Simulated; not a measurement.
# Run report: CaO, single-point calculation

System: CaO (Imm2, 2 atoms in the cell).
Method: DFT PBE, scalar-relativistic, plane waves, PAW, no spin polarisation.

The structure derives from an entry of the Crystallography Open Database. It belongs to a series of runs on one base structure; here: atom 1 (Ca) moved by (-0.300, -0.300) A along x and z. Figures and captions count atoms from 1; the log counts them from 0 in places.

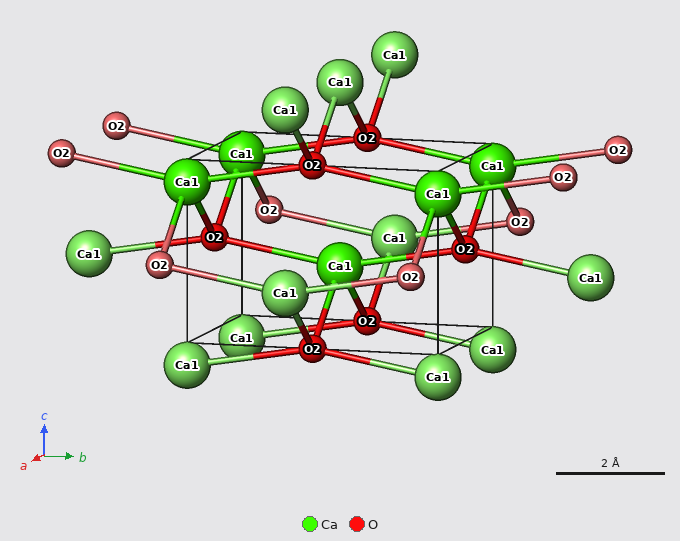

Figure 1. The input geometry (ball-and-stick view of the cell 2 times as large as that of the calculation, set on its symmetry axes, seen slightly off an axis; neighbours outside the cell are drawn fainter; atoms are numbered from 1 in the order of the input). An atom can appear more than once, as a periodic image.

The input:
```yaml
crystal:
  lattice:
    - [0.0, 2.449, 2.449]
    - [2.449, 0.0, 2.449]
    - [2.449, 2.449, 0.0]
  atoms:
    - { symbol: Ca, position: [0.0, -0.1224989792, 0.0] }
    - { symbol: O, position: [0.5, 0.5, 0.5] }
basis:
  ecutwfc: 420
kpoints:
  mp_grid: { grid: [8, 8, 8] }
hamiltonian:
  xc: pbe
scf:
  occupations: { method: gaussian, width: 0.05 }
output:
  forces: true
  stress: true
  eigenvalues: true
```

Hardware: 1 thread of Arm Neoverse V1, 24 GiB of memory available, shared host.

Launch command:
```bash
dft run input.yaml --threads 1 --pin off --max-ram 2560MiB --backend cpu --events-out ev --progress --plain --runs-dir out
```

Log:
```
Engine: dft, aarch64-unknown-linux-gnu
Pseudopotentials: kind: paw
Pseudopotential: Ca, paw, valence charge 10, recommended cutoff 420 eV (normal), Ca.paw
Pseudopotential: O, paw, valence charge 6, recommended cutoff 420 eV (normal), O.paw
Functional definition: PBE
  parameter kappa = 0.804
  parameter beta = 0.06672455060314922
  exchange = pbe_x(kappa = kappa, mu = beta*pi^2/3)
  correlation = pbe_c(beta = beta)
Crystal: 2 atoms, lattice volume = 29.376 Å³
Basis set: ecut = 420 eV, 537 PW (Γ), exchange–correlation on 48×48×48 points (8 copies of the dense FFT grid, shifted against one another)
Bands: 12, of which v1, the nominal top of the filled ones, is band 8 counted from 1 (7 counted from 0)
Symmetry: 4 space group operations
Space group: Imm2 (ITA 44), of the structure as read, at distance tolerance 3.1e-5 Å
k-points: 95 of 512 (time reversal used)
Non-local potential: Ca, projectors of the file, l = 0: 3, l = 1: 2, l = 2: 2
Non-local potential: O, projectors of the file, l = 0: 2, l = 1: 2, l = 2: 1
PAW form: soft (Blöchl's): semilocal exchange-correlation on the pseudo side does not see the compensation charge
PAW one-centre angular grid: Ca, 110 points (default); XC on 64 Gauss nodes
PAW one-centre angular grid: O, 110 points (default); XC on 64 Gauss nodes
Initial density: superposition of atomic densities (neutral atoms: chi_scale 0, normalization atom), corrected by the library's trained network
Initial wavefunctions: pseudopotential atomic-orbital guess
Functional: x = pbe(κ = 0.804, μ = 0.2195149727645171), c = pbe(β = 0.06672455060314922)
SCF iter   1: F=—  HF=-2387.470940 eV  |F-HF|=—  |Δ(HF+E_count)|=         —  Δρ=1.60e-3  dr2=6.61e-4  ethr=1.77e-3  ⟨swp⟩=6.8  Hψ=8086  notcnv=0
preconditioner: auto → none  [insulator: Δε(μ)=4.483 eV  Ē_g=17.909 eV  σ=0.050 eV  W_gap=1.00  n_scr=8 (ndim 8)  ℏωp=25.6 eV  f_vac=0.000  D(μ)=0.00/eV (n_scr^D=0)  ε∞_Penn≈3.0]
SCF iter   2: F=—  HF=-2387.470731 eV  |F-HF|=—  |Δ(HF+E_count)|=   2.09e-4  Δρ=9.73e-4  dr2=2.55e-4  ethr=4.13e-6  ⟨swp⟩=2.5  Hψ=2601  notcnv=0
SCF iter   3: F=—  HF=-2387.470711 eV  |F-HF|=—  |Δ(HF+E_count)|=   2.02e-5  Δρ=4.04e-4  dr2=4.10e-5  ethr=1.59e-6  ⟨swp⟩=2.0  Hψ=1324  notcnv=0
SCF iter   4: F=—  HF=-2387.470758 eV  |F-HF|=—  |Δ(HF+E_count)|=   4.72e-5  Δρ=1.52e-4  dr2=5.90e-6  ethr=2.56e-7  ⟨swp⟩=2.0  Hψ=1487  notcnv=0
SCF iter   5: F=—  HF=-2387.470758 eV  |F-HF|=—  |Δ(HF+E_count)|=   5.71e-7  Δρ=7.34e-5  dr2=1.53e-6  ethr=3.69e-8  ⟨swp⟩=1.3  Hψ=1261  notcnv=0
SCF iter   6: F=—  HF=-2387.470757 eV  |F-HF|=—  |Δ(HF+E_count)|=   2.70e-7  Δρ=2.90e-5  dr2=2.41e-7  ethr=9.58e-9  ⟨swp⟩=2.0  Hψ=1326  notcnv=0
SCF iter   7: F=-2387.470757 eV  HF=-2387.470757 eV  |F-HF|=1.08e-8  |Δ(HF+E_count)|=   5.39e-8  Δρ=6.70e-6  dr2=1.29e-8  ethr=6.25e-10  ⟨swp⟩=4.0  Hψ=3363  notcnv=0
SCF 1 converged in 7 iterations: F = -2387.470757 eV  dr2 = 1.29e-8
  greatest PAW one-centre occupation: 0.995 electrons in one spin orbital (limit 2), on the Ca atom at site 0 (counted from 0), in its partial waves of l = 0
```

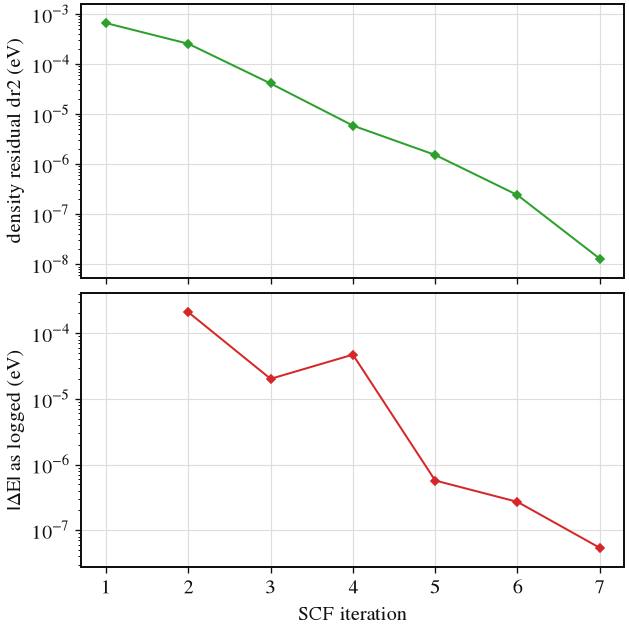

Figure 2. Convergence of the self-consistent field: density residual dr2 and size of the energy change against the SCF iteration. The residual falls at every step.

```
SCF converged after 7 iterations
Free energy (F): -2387.470757 eV
Harris-Foulkes:  -2387.470757 eV  (|F-HF|=1.08e-8)
Internal energy: -2387.470757 eV  (E = F + TS)
E sigma→0 (E₀):  -2387.470757 eV
Fermi energy:    8.968914 eV
--- Per-component energies (eV) ---
  E_band       = -111.417728
  E_kinetic    = 456.381238
  E_local      = -944.818228  (includes V_loc(G=0)·N_el)
  E_nonlocal   = 111.657198
  E_hartree    = 316.855198
  E_xc         = -213.217461
  E_vxc        = -268.239478  (∫ρ·V_xc dr)
  E_paw        = -1016.343547  (= ΣΔE_a)
  E_vpaw       = -100.109440  (= ΣTr[D̂ρ^β])
  E_aug_tail   = 0.002419  (compensation charges beyond the density's cutoff)
  E_ewald      = -1097.987575
  E_smearing   = -0.000000  (= −TS)
  E_closure    = 0.000000  (closes the sum)
  Σ components = -2387.470757   (vs F -2387.470757, Δ=0.00e0)
--- Forces (eV/Å), atoms counted from 1 ---
  atom   1  Ca     0.92329175     0.00000000     0.92329175
  atom   2  O     -0.92332910     0.00000000    -0.92332910
  max |Σ_I F_I| component: 3.74e-5 eV/Å
--- Stress (GPa, compression-positive) ---
        5.854632       0.000000      -2.015879
        0.000000      -4.460712       0.000000
       -2.015879       0.000000       5.854632
  P = ⅓ Tr σ = 2.4162 GPa (24.162 kbar)
--- Band table (eV; the first three rows and the last of 95) ---
  k-point 0: bands = ["-30.5964", "-11.5514", "-11.4128", "-11.4128", "-8.2810", "6.6200", "6.6723", "6.6904", "11.2064", "13.2585", "13.8420", "13.9045"]
  k-point 1: bands = ["-30.5838", "-11.6916", "-11.4666", "-11.4226", "-8.0875", "6.1331", "6.5852", "6.7306", "11.8198", "13.0978", "13.7033", "14.0156"]
  k-point 2: bands = ["-30.5531", "-12.0645", "-11.4945", "-11.4462", "-7.6890", "5.3994", "6.3572", "6.5893", "12.8252", "13.1426", "13.9942", "14.4201"]
  k-point 94: bands = ["-30.4889", "-11.9238", "-11.8117", "-11.6103", "-7.9668", "5.6909", "6.0773", "6.5011", "11.9539", "14.3720", "16.1459", "16.3401"]
```

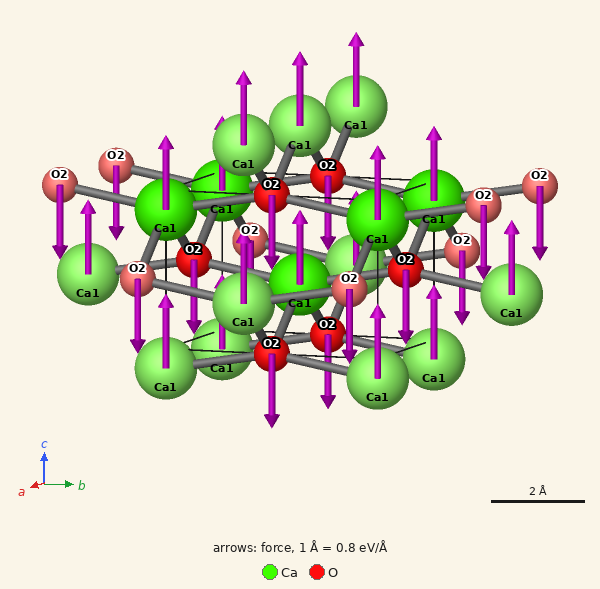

Figure 3. Forces on the atoms as pink arrows (ball-and-stick view of the cell 2 times as large as that of the calculation, set on its symmetry axes, seen slightly off an axis; neighbours outside the cell are drawn fainter; atoms are numbered from 1 in the order of the input). The largest act on O2 (1.31 eV/Å); Ca1 (1.31 eV/Å). The geometry is not a stationary point of this energy.

Results in brief:

| quantity | value |
| --- | --- |
| outcome | converged |
| space group (tolerance 0.01 Å) | Imm2 (44) |
| electrons treated | 16 |
| free energy | −2387.4708 eV |
| Fermi energy | 8.969 eV |
| gap on the k-point mesh | 4.48 eV |
| pressure | 2.42 GPa |
| largest force (length of the vector) | 1.306 eV/Å |
| wall time | 3.1 s |
| peak memory | 0.3 GiB |
